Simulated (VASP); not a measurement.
# Which native defect does WC (Qusongite) form most easily?, part 5 of 6

Which native defect is cheapest in WC (Qusongite), and how does that change with the growth condition? The start is a cell from a database of measured crystal structures.

VASP 6.6.1, plane waves and PAW; the level of theory is named at each step.

So far, formation energy of the neutral defect (eV): step 7 (this defect's formation energies, 53 atoms, defect vacancy …) 6.88.

### 8. Relaxing the defect, 53 atoms, defect C vacancy

This step: PBEsol; plane waves and PAW (W, C) (VASP 6.6.1).

System of this step: W27C26 (Qusongite). The cell holds 53 atoms: 27 W and 26 C. Its edges and angles: a = 8.697 Å, b = 8.697 Å, c = 8.481 Å, α = 90.0°, β = 90.0°, γ = 120.0°. It derives from WC (Qusongite). Nearest the centre at fractional (0.222, 0.111, 0.167): W11 at 2.19 Å, W14 at 2.19 Å, W10 at 2.19 Å, W13 at 2.19 Å, W2 at 2.19 Å, W1 at 2.19 Å, C28 at 2.83 Å, C29 at 2.83 Å.

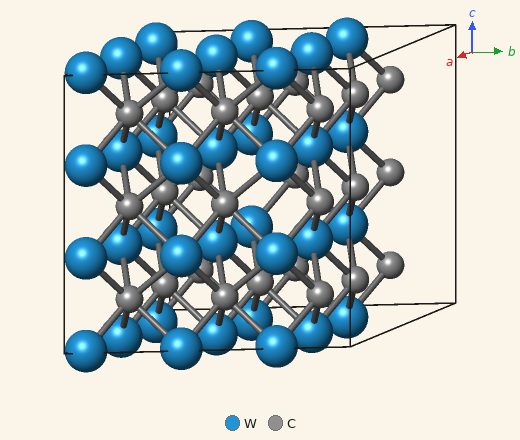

The cell of this step (tungsten blue, carbon grey). Some periodic images of atoms are drawn too.

File INCAR:

```
SYSTEM = W27C26
PREC = Normal
ENCUT = 400
EDIFF = 1E-05
NELM = 120
ISMEAR = 1
SIGMA = 0.2
LREAL = Auto
ALGO = Fast
GGA = PS
NBANDS = 176
LASPH = .TRUE.
LORBIT = 11
LWAVE = .FALSE.
LCHARG = .TRUE.
KPAR = 4
NCORE = 2
IBRION = 2
NSW = 50
ISIF = 2
EDIFFG = -0.03
POTIM = 0.4
MAXMIX = 40
ISYM = 2
```

File POSCAR:

```
W27C26
1.0
    8.6965342020      0.0000000000      0.0000000000
   -4.3482671010      7.5314195439      0.0000000000
    0.0000000000      0.0000000000      8.4809633964
W C
27 26
Direct
    0.0000000000      0.0000000000      0.0000000000
    0.0000000000      0.0000000000      0.3333333300
    0.0000000000      0.0000000000      0.6666666700
    0.0000000000      0.3333333300      0.0000000000
    0.0000000000      0.3333333300      0.3333333300
    0.0000000000      0.3333333300      0.6666666700
    0.0000000000      0.6666666700      0.0000000000
    0.0000000000      0.6666666700      0.3333333300
    0.0000000000      0.6666666700      0.6666666700
    0.3333333300      0.0000000000      0.0000000000
    0.3333333300      0.0000000000      0.3333333300
    0.3333333300      0.0000000000      0.6666666700
    0.3333333300      0.3333333300      0.0000000000
    0.3333333300      0.3333333300      0.3333333300
    0.3333333300      0.3333333300      0.6666666700
    0.3333333300      0.6666666700      0.0000000000
    0.3333333300      0.6666666700      0.3333333300
    0.3333333300      0.6666666700      0.6666666700
    0.6666666700      0.0000000000      0.0000000000
    0.6666666700      0.0000000000      0.3333333300
    0.6666666700      0.0000000000      0.6666666700
    0.6666666700      0.3333333300      0.0000000000
    0.6666666700      0.3333333300      0.3333333300
    0.6666666700      0.3333333300      0.6666666700
    0.6666666700      0.6666666700      0.0000000000
    0.6666666700      0.6666666700      0.3333333300
    0.6666666700      0.6666666700      0.6666666700
    0.2222222200      0.1111111100      0.5000000000
    0.2222222200      0.1111111100      0.8333333300
    0.2222222200      0.4444444400      0.1666666700
    0.2222222200      0.4444444400      0.5000000000
    0.2222222200      0.4444444400      0.8333333300
    0.2222222200      0.7777777800      0.1666666700
    0.2222222200      0.7777777800      0.5000000000
    0.2222222200      0.7777777800      0.8333333300
    0.5555555600      0.1111111100      0.1666666700
    0.5555555600      0.1111111100      0.5000000000
    0.5555555600      0.1111111100      0.8333333300
    0.5555555600      0.4444444400      0.1666666700
    0.5555555600      0.4444444400      0.5000000000
    0.5555555600      0.4444444400      0.8333333300
    0.5555555600      0.7777777800      0.1666666700
    0.5555555600      0.7777777800      0.5000000000
    0.5555555600      0.7777777800      0.8333333300
    0.8888888900      0.1111111100      0.1666666700
    0.8888888900      0.1111111100      0.5000000000
    0.8888888900      0.1111111100      0.8333333300
    0.8888888900      0.4444444400      0.1666666700
    0.8888888900      0.4444444400      0.5000000000
    0.8888888900      0.4444444400      0.8333333300
    0.8888888900      0.7777777800      0.1666666700
    0.8888888900      0.7777777800      0.5000000000
    0.8888888900      0.7777777800      0.8333333300
```

File KPOINTS:

```
Automatic mesh
0
Gamma
3 3 3
0 0 0
```

Potentials, in the order of the species: W and C (PBE family, release 64).

Launch:

```console
$ mpirun -np 8 vasp_std
```

The program printed:

```text
[... set-up lines as in an earlier step ...]
 entering main loop
       N       E                     dE             d eps       ncg     rms          rms(c)
DAV:   1     0.884839648188E+03    0.88484E+03   -0.10590E+05  2112   0.114E+03
DAV:   2    -0.573470787227E+03   -0.14583E+04   -0.13841E+04  2544   0.321E+02
DAV:   3    -0.708619703025E+03   -0.13515E+03   -0.13241E+03  2848   0.814E+01
DAV:   4    -0.712855528947E+03   -0.42358E+01   -0.42063E+01  2680   0.159E+01
DAV:   5    -0.713026185196E+03   -0.17066E+00   -0.17028E+00  2792   0.293E+00    0.180E+02
RMM:   6    -0.633344805998E+03    0.79681E+02   -0.34936E+02  2305   0.310E+01    0.498E+01
RMM:   7    -0.637248826587E+03   -0.39040E+01   -0.83666E+01  2473   0.173E+01    0.374E+01
RMM:   8    -0.636287517936E+03    0.96131E+00   -0.64827E+00  2308   0.542E+00    0.286E+01
RMM:   9    -0.637111723459E+03   -0.82421E+00   -0.24067E+01  2448   0.809E+00    0.767E+00
RMM:  10    -0.635060724877E+03    0.20510E+01   -0.58405E+00  2123   0.485E+00    0.176E+00
RMM:  11    -0.635243209031E+03   -0.18248E+00   -0.22675E+00  2342   0.255E+00    0.437E+00
RMM:  12    -0.635280716097E+03   -0.37507E-01   -0.34919E-01  2497   0.115E+00    0.344E+00
RMM:  13    -0.635278769829E+03    0.19463E-02   -0.49347E-02  2557   0.386E-01    0.368E+00
RMM:  14    -0.635304447117E+03   -0.25677E-01   -0.17516E-02  2504   0.193E-01    0.366E+00
RMM:  15    -0.635595097131E+03   -0.29065E+00   -0.57244E-01  3271   0.111E+00    0.444E+00
RMM:  16    -0.637605708399E+03   -0.20106E+01   -0.46633E+00  3747   0.321E+00    0.881E+00
RMM:  17    -0.636634803194E+03    0.97091E+00   -0.62299E-01  3277   0.127E+00    0.683E+00
RMM:  18    -0.635293291764E+03    0.13415E+01   -0.45745E+00  3745   0.318E+00    0.406E+00
RMM:  19    -0.635256263882E+03    0.37028E-01   -0.13701E+00  3726   0.169E+00    0.617E+00
RMM:  20    -0.635302411607E+03   -0.46148E-01   -0.52583E-02  2528   0.343E-01    0.682E+00
RMM:  21    -0.635308304543E+03   -0.58929E-02   -0.82226E-03  2430   0.178E-01    0.680E+00
RMM:  22    -0.635308083769E+03    0.22077E-03   -0.13271E-03  2278   0.740E-02    0.749E+00
RMM:  23    -0.635277619443E+03    0.30464E-01   -0.17149E-02  2878   0.204E-01    0.835E+00
RMM:  24    -0.635269307242E+03    0.83122E-02   -0.33023E-03  2646   0.954E-02    0.802E+00
RMM:  25    -0.635247584065E+03    0.21723E-01   -0.15072E-02  3065   0.186E-01    0.671E+00
RMM:  26    -0.635220566690E+03    0.27017E-01   -0.62731E-02  3718   0.382E-01    0.377E+00
RMM:  27    -0.635216565928E+03    0.40008E-02   -0.57981E-03  2729   0.119E-01    0.220E+00
RMM:  28    -0.635215468279E+03    0.10976E-02   -0.20380E-03  2550   0.824E-02    0.104E+00
RMM:  29    -0.635214694796E+03    0.77348E-03   -0.23768E-03  2592   0.793E-02    0.166E-01
RMM:  30    -0.635214628171E+03    0.66625E-04   -0.23436E-03  2553   0.766E-02    0.311E-02
RMM:  31    -0.635214616140E+03    0.12031E-04   -0.17233E-04  2170   0.288E-02    0.289E-02
RMM:  32    -0.635214611016E+03    0.51234E-05   -0.54046E-05  1788   0.139E-02
   1 F= -.63521461E+03 E0= -.63522928E+03  d E =-.635215E+03
 curvature:   0.00 expect dE= 0.000E+00 dE for cont linesearch  0.000E+00
 trial: gam= 0.00000 g(F)=  0.186E+00 g(S)=  0.000E+00 ort = 0.000E+00 (trialstep = 0.100E+01)
 search vector abs. value=  0.186E+00
 bond charge predicted
       N       E                     dE             d eps       ncg     rms          rms(c)
DAV:   1    -0.635257332656E+03   -0.42717E-01   -0.17704E+01  2240   0.869E+00    0.110E+00
RMM:   2    -0.635530937015E+03   -0.27360E+00   -0.15084E+00  2275   0.226E+00    0.285E+00
RMM:   3    -0.636203183432E+03   -0.67225E+00   -0.20135E+00  2299   0.219E+00    0.596E+00
RMM:   4    -0.635308591597E+03    0.89459E+00   -0.18926E+00  2305   0.256E+00    0.484E+00
RMM:   5    -0.635290536897E+03    0.18055E-01   -0.21783E+00  2321   0.227E+00    0.168E+00
RMM:   6    -0.635275013898E+03    0.15523E-01   -0.15653E-01  2200   0.992E-01    0.600E-01
RMM:   7    -0.635269031178E+03    0.59827E-02   -0.54027E-02  2224   0.408E-01    0.821E-01
RMM:   8    -0.635269548266E+03   -0.51709E-03   -0.11534E-02  2480   0.186E-01    0.214E-01
RMM:   9    -0.635269628676E+03   -0.80410E-04   -0.79527E-04  2306   0.581E-02    0.892E-02
RMM:  10    -0.635269915290E+03   -0.28661E-03   -0.22134E-03  2367   0.772E-02    0.252E-01
RMM:  11    -0.635270071405E+03   -0.15612E-03   -0.71650E-04  2574   0.457E-02    0.331E-01
RMM:  12    -0.635269804455E+03    0.26695E-03   -0.17965E-04  2242   0.246E-02    0.261E-01
RMM:  13    -0.635269573751E+03    0.23070E-03   -0.13500E-03  2846   0.539E-02    0.148E-01
RMM:  14    -0.635269574984E+03   -0.12327E-05   -0.83111E-05  2059   0.172E-02
   2 F= -.63526957E+03 E0= -.63528527E+03  d E =-.549640E-01
[...]
3 F= -.63528007E+03 E0= -.63529628E+03  d E =-.654624E-01
[...]
4 F= -.63529082E+03 E0= -.63530730E+03  d E =-.107449E-01
[...]
5 F= -.63529093E+03 E0= -.63530746E+03  d E =-.108596E-01
[...]
6 F= -.63529174E+03 E0= -.63530821E+03  d E =-.810640E-03
 trial-energy change:   -0.000811  1 .order   -0.000801   -0.002178    0.000577
 step:   0.7618(harm=  0.7618)  dis= 0.00193  next Energy=  -635.291794 (dE=-0.861E-03)
 bond charge predicted
       N       E                     dE             d eps       ncg     rms          rms(c)
DAV:   1    -0.635291768958E+03   -0.23711E-04   -0.10037E-02  2312   0.228E-01    0.643E-02
RMM:   2    -0.635291761388E+03    0.75695E-05   -0.15214E-04  2115   0.336E-02    0.416E-02
RMM:   3    -0.635291764826E+03   -0.34375E-05   -0.87700E-05  2179   0.160E-02
   7 F= -.63529176E+03 E0= -.63530827E+03  d E =-.831811E-03
 curvature:  -0.43 expect dE=-0.108E-03 dE for cont linesearch -0.995E-06
 trial: gam= 0.07737 g(F)=  0.251E-03 g(S)=  0.000E+00 ort = 0.768E-04 (trialstep = 0.923E+00)
 search vector abs. value=  0.278E-03
 reached required accuracy - stopping structural energy minimisation
```

Wall time 7.3 min (8 MPI ranks of Intel Xeon Platinum 8259CL at 2.50GHz (Skylake/Cascade Lake), shared host); peak memory 2.8 GiB.

From OUTCAR (step 8):

```text
   NELECT =     266.0000    total number of electrons

 E-fermi :   8.4335

 k-point     1 :       0.0000    0.0000    0.0000
  band No.  band energies     occupation
    ...
    128       7.4933      2.00000
    129       7.9605      2.00414
    130       7.9605      2.00414
    131       8.0673      2.02654
    132       8.0673      2.02654
    133       8.5802      0.05779
    134       8.5802      0.05778
    135       8.7736     -0.03703
    136       8.7736     -0.03703
    137       9.1122     -0.00002
    ...

  Total       -9.0196049     -9.0196049     -5.9775347      0.0000000      0.0000000      0.0000000
  in kB      -26.0153611    -26.0153611    -17.2410792      0.0000000      0.0000000      0.0000000
  external PRESSURE =     -23.0906005 kB  Pullay stress =       0.0000000 kB

 POSITION                                       TOTAL-FORCE (eV/Angst)
 -----------------------------------------------------------------------------------
      4.34417      7.52905      8.46101         0.012200      0.007044     -0.010612
      4.34417      7.52905      2.84694         0.012200      0.007044      0.010612
      0.00382      0.00220      5.65398        -0.001930     -0.001114     -0.000000
     -1.44405      2.50737      0.00079         0.004372     -0.002524      0.004201
     -1.44405      2.50737      2.82620         0.004372     -0.002524     -0.004201
     -1.44815      2.50974      5.65398         0.002625     -0.001515     -0.000000
     -2.89884      5.02715      0.00079         0.000000      0.005048      0.004201
     -2.89884      5.02715      2.82620         0.000000      0.005048     -0.004201
     -2.89884      5.02241      5.65398        -0.000000      0.003031     -0.000000
     -1.44532      7.52905      8.46101        -0.012200      0.007044     -0.010612
     -1.44532      7.52905      2.84694        -0.012200      0.007044      0.010612
      2.89503      0.00220      5.65398         0.001930     -0.001114     -0.000000
      1.44942      2.51521      8.46101        -0.000000     -0.014088     -0.010612
      1.44942      2.51521      2.84694        -0.000000     -0.014088      0.010612
      1.44942      2.50607      5.65398         0.000000      0.002228     -0.000000
     -0.00023      5.02081      0.00258        -0.008333     -0.004811      0.014850
     -0.00023      5.02081      2.82441        -0.008333     -0.004811     -0.014850
      0.00074      5.02137      5.65398         0.014735      0.008507     -0.000000
      5.79769      0.00027      0.00258        -0.000000      0.009622      0.014850
      5.79769      0.00027      2.82441        -0.000000      0.009622     -0.014850
      1.44942      7.53057      5.65398         0.000000     -0.017015     -0.000000
      4.34289      2.50737      0.00079        -0.004372     -0.002524      0.004201
      4.34289      2.50737      2.82620        -0.004372     -0.002524     -0.004201
      4.34700      2.50974      5.65398        -0.002625     -0.001515     -0.000000
[...]
-----------------------------------------------------------------------------------
    total drift:                               -0.000217     -0.000007      0.000010

  FREE ENERGIE OF THE ION-ELECTRON SYSTEM (eV)
  ---------------------------------------------------
  free  energy   TOTEN  =      -635.2917648260 eV

  energy  without entropy=     -635.3412871858  energy(sigma->0) =     -635.30827228

[... 7 parts as in an earlier step ...]

[... 11 further parts left out ...]
```

The steps of the relaxation:

```csv
step,energy less that of the first step (eV),largest force (eV/Å)
1,0.0000,0.7452
2,-0.0550,0.4126
3,-0.0655,0.2396
4,-0.0762,0.0556
5,-0.0763,0.0525
6,-0.0771,0.0314
7,-0.0772,0.0177
```

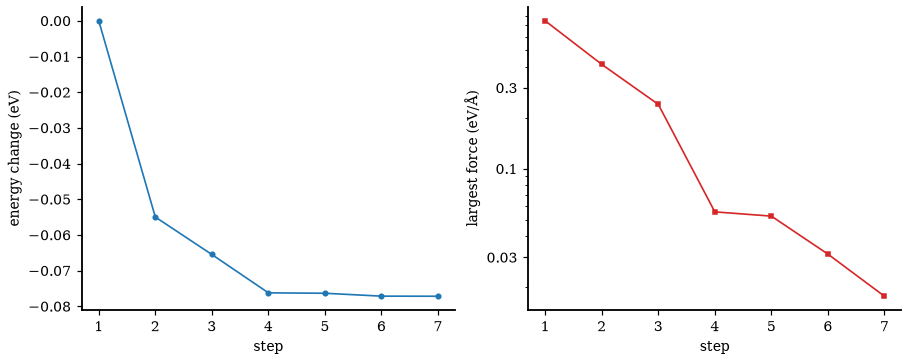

Energy and largest force along the relaxation.

The atoms that moved most (Å):

```csv
atom,dx,dy,dz,length
W2,-0.004,-0.002,0.020,0.021
W11,0.004,-0.002,0.020,0.021
W1,-0.004,-0.002,-0.020,0.021
W10,0.004,-0.002,-0.020,0.021
W14,0.000,0.005,0.020,0.021
W13,0.000,0.005,-0.020,0.021
C36,-0.019,-0.006,0.000,0.020
C33,-0.004,0.019,0.000,0.020
```

This step gave:

| Item | Value |
| --- | --- |
| electronic cycles | 77 |
| electrons | 266 |
| free energy (TOTEN) | -635.2918 eV |
| energy at zero smearing | -635.3083 eV |
| Fermi energy | 8.434 eV |

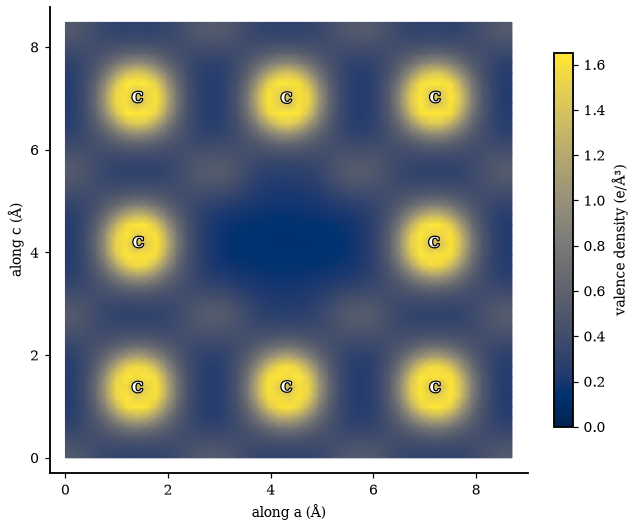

Valence density in the ac plane at fractional y = 0.111, through the centre, with atoms of C within 0.45 Å of it. It is the smooth field of the valence electrons, not physical close to the nuclei.

The run ended after 7 ionic steps, 0.077 eV below its first step, once the forces on the free atoms met EDIFFG = -0.03.

The 6 first neighbours (W) lie 2.19 Å from the site in the perfect crystal and 2.21 Å on average after the relaxation (+0.8 %).

### 9. This defect's formation energies, 53 atoms, defect vacancy, element C

This step: point defect, PBEsol; plane waves and PAW (VASP 6.6.1).

Derived from the runs above.

Numbers from this step:

| Property | Result |
| --- | --- |
| formation energy of the neutral defect | 2.670 eV |

Formation energy:

```csv
formation energy (eV),largest move (Å)
2.67,0.02051
```

The formation energy is the energy of the relaxed defect cell less that of the perfect cell, with each removed atom booked to its reference and each added atom taken from it.

References, in eV an atom: C -9.632 (crystal Fd-3m) and W -13.884 (crystal Im-3m). They were run at the supercell's cutoff and functional, without U, and count each element from its own phase.

### 10. The defect cell, 54 atoms, defect W on the C site

This step: PBEsol; plane waves and PAW (W, C) (VASP 6.6.1).

System of this step: W14C13 (Qusongite). The cell holds 54 atoms: 28 W and 26 C. Its edges and angles: a = 8.697 Å, b = 8.697 Å, c = 8.481 Å, α = 90.0°, β = 90.0°, γ = 120.0°. It derives from WC (Qusongite). Nearest the centre at fractional (0.222, 0.111, 0.167): W28 at 0.00 Å, W11 at 2.19 Å, W14 at 2.19 Å, W10 at 2.19 Å, W13 at 2.19 Å, W2 at 2.19 Å, W1 at 2.19 Å, C29 at 2.83 Å.

Edit INCAR of step 8 so:

```diff
@@ -1,2 +1,2 @@
-SYSTEM = W27C26
+SYSTEM = W14C13
 PREC = Normal
```

Edit POSCAR of step 8 so:

```diff
@@ -1,2 +1,2 @@
-W27C26
+W14C13
 1.0
@@ -6,3 +6,3 @@
 W C
-27 26
+28 26
 Direct
@@ -35,2 +35,3 @@
     0.6666666700      0.6666666700      0.6666666700
+    0.2222222200      0.1111111100      0.1666666700
     0.2222222200      0.1111111100      0.5000000000
```

KPOINTS is that of step 8.

Launch:

```console
$ mpirun -np 8 vasp_std
```

The program printed:

```text
[... set-up lines as in an earlier step ...]
 entering main loop
       N       E                     dE             d eps       ncg     rms          rms(c)
DAV:   1     0.953497219655E+03    0.95350E+03   -0.10951E+05  2120   0.117E+03
DAV:   2    -0.570294187393E+03   -0.15238E+04   -0.14490E+04  2560   0.332E+02
DAV:   3    -0.706620677852E+03   -0.13633E+03   -0.13292E+03  2888   0.825E+01
DAV:   4    -0.710729720224E+03   -0.41090E+01   -0.40788E+01  2600   0.159E+01
[...]
RMM:  17    -0.635573289493E+03   -0.20974E-04   -0.19477E-04  2410   0.248E-02    0.104E-01
RMM:  18    -0.635573278111E+03    0.11382E-04   -0.26477E-05  1445   0.109E-02    0.115E-01
RMM:  19    -0.635573269512E+03    0.85993E-05   -0.17716E-05  1316   0.841E-03
   1 F= -.63557327E+03 E0= -.63557658E+03  d E =-.635573E+03
[... from here on, the cycles between the ionic steps are left out ...]
   2 F= -.63712320E+03 E0= -.63712515E+03  d E =-.154993E+01
   3 F= -.64007640E+03 E0= -.64008614E+03  d E =-.450313E+01
   4 F= -.64046072E+03 E0= -.64046340E+03  d E =-.384318E+00
   5 F= -.64046202E+03 E0= -.64046427E+03  d E =-.385613E+00
   6 F= -.64049795E+03 E0= -.64049917E+03  d E =-.359397E-01
   7 F= -.64049831E+03 E0= -.64049960E+03  d E =-.362951E-01
   8 F= -.64050767E+03 E0= -.64050794E+03  d E =-.935508E-02
   9 F= -.64050841E+03 E0= -.64050833E+03  d E =-.100956E-01
  10 F= -.64051004E+03 E0= -.64050971E+03  d E =-.163069E-02
  11 F= -.64051005E+03 E0= -.64050971E+03  d E =-.164230E-02
  12 F= -.64051026E+03 E0= -.64050974E+03  d E =-.213901E-03
  13 F= -.64051034E+03 E0= -.64050988E+03  d E =-.293660E-03
[...]
reached required accuracy - stopping structural energy minimisation
```

Run time: 9.2 min. Hardware: 8 MPI ranks; peak memory 2.9 GiB; 74 min of CPU time.

From OUTCAR (step 10):

```text
  Total       41.4759975     41.4759975     29.6253405      0.0000000      0.0000000      0.0000000
  in kB      119.6297467    119.6297467     85.4487459      0.0000000      0.0000000      0.0000000
  external PRESSURE =     108.2360798 kB  Pullay stress =       0.0000000 kB

 POSITION                                       TOTAL-FORCE (eV/Angst)
 -----------------------------------------------------------------------------------
      4.18788      7.43882      8.40047         0.001539      0.000889      0.000495
      4.18788      7.43882      2.90748         0.001539      0.000889     -0.000495
      0.01556      0.00898      5.65398        -0.004575     -0.002641      0.000000
     -1.44857      2.50998      0.00051        -0.004972      0.002871     -0.004417
     -1.44857      2.50998      2.82648        -0.004972      0.002871      0.004417
      7.23146      2.51951      5.65398        -0.001139      0.000658      0.000000
     -2.89884      5.02193      0.00051        -0.000000     -0.005741     -0.004417
     -2.89884      5.02193      2.82648        -0.000000     -0.005741      0.004417
      5.79769      5.00287      5.65398        -0.000000     -0.001316      0.000000
     -1.28903      7.43882      8.40047        -0.001539      0.000889      0.000495
     -1.28903      7.43882      2.90748        -0.001539      0.000889     -0.000495
      2.88329      0.00898      5.65398         0.004575     -0.002641      0.000000
      1.44942      2.69567      8.40047        -0.000000     -0.001778      0.000495
      1.44942      2.69567      2.90748        -0.000000     -0.001778     -0.000495
[...]
-----------------------------------------------------------------------------------
    total drift:                               -0.000215     -0.000004      0.000009

  FREE ENERGIE OF THE ION-ELECTRON SYSTEM (eV)
  ---------------------------------------------------
  free  energy   TOTEN  =      -640.5103418627 eV

  energy  without entropy=     -640.5089646077  energy(sigma->0) =     -640.50988278

[... 3 parts as in an earlier step ...]

[... 1 further part left out ...]
[key lines of the parts left out:]
E-fermi :   8.6324
```

The steps of the relaxation:

```csv
step,energy less that of the first step (eV),largest force (eV/Å)
1,0.0000,8.6556
2,-1.5499,6.4408
3,-4.5031,1.0571
4,-4.8875,0.5123
5,-4.8887,0.5332
6,-4.9247,0.2286
7,-4.9250,0.2556
8,-4.9344,0.0916
9,-4.9351,0.0566
10,-4.9368,0.0360
11,-4.9368,0.0435
12,-4.9370,0.0355
13,-4.9371,0.0192
```

The atoms that moved most (Å):

```csv
atom,dx,dy,dz,length
W11,0.160,-0.093,0.080,0.202
W10,0.160,-0.093,-0.080,0.202
W2,-0.160,-0.093,0.080,0.202
W1,-0.160,-0.093,-0.080,0.202
W14,0.000,0.185,0.080,0.202
W13,0.000,0.185,-0.080,0.202
C42,0.029,0.016,-0.033,0.046
C41,0.029,0.016,0.033,0.046
```

The run ended after 13 ionic steps, 4.937 eV below its first step, once the forces on the free atoms met EDIFFG = -0.03.

A spacing of under 0.3 eV between levels on this mesh is not given as a gap, since the run was smeared as a metal.

The 6 first neighbours (W) lie 2.19 Å from the site in the perfect crystal and 2.38 Å on average after the relaxation (+8.9 %).

(Continued in part 6 of 6.)

[Lines on the potential files, build, host, timing and source positions are cut from VASP's logs without a mark.]

[Logs are printed without paths, hosts, clocks, repeated set-up lines and the standing remarks that a program may print on its own settings, such as how far it seeks lower states.]

[Hosts, paths, dates, database ids (printed as entryN), source tags and the programs' standing remarks are cut or masked in the printed files.]

[Runs that stopped without an error message from VASP are left out.]

[In band tables of VASP the shares of atoms and orbitals are scaled to a sum of 1 inside the atoms' spheres.]
